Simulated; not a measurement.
# Ca: Eliashberg function

Calcium (Ca, space group Fm3̄m, No. 225); a = 5.524 Å. Computed with PBE: phonons by linear response on 6 × 6 × 6 wavevectors and couplings interpolated to a 32 × 32 × 32 mesh, at the computed lattice constants.

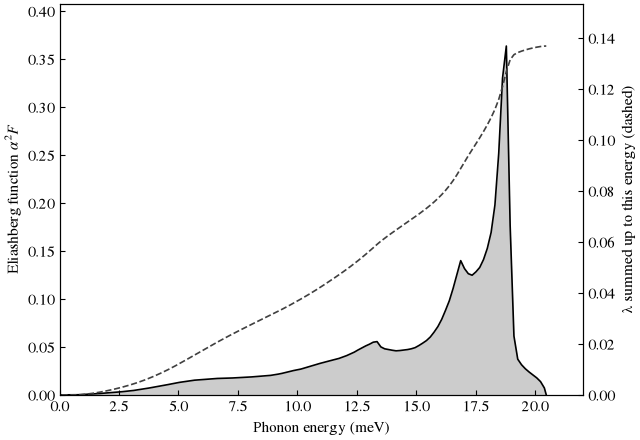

α²F counts the phonons at each energy, weighted by how strongly they scatter electrons at the Fermi level; λ is twice the integral of α²F(ω)/ω. The dashed line ends at λ = 0.14. Half of it comes from phonons under 14.7 meV, although α²F peaks at 18.8 meV: each phonon counts with one over its energy. The logarithmic mean of the phonon energies, weighted by the coupling, is 11.8 meV. The density of states at the Fermi level is 0.77 per eV, spin and cell. Halving the mesh of the coupling within this run changes λ by 7 %, so it is settled no better than that.

Run time: 73 s on 1 × NVIDIA GB200 (shared by up to 2 runs) with 16 threads of Arm Neoverse V2, shared host (DFPT phonons and electron-phonon coupling, PBE, Ca, 1 atom, k-mesh 18×18×18, cutoff 420 eV, q-mesh 6×6×6, dense mesh 32×32×32).
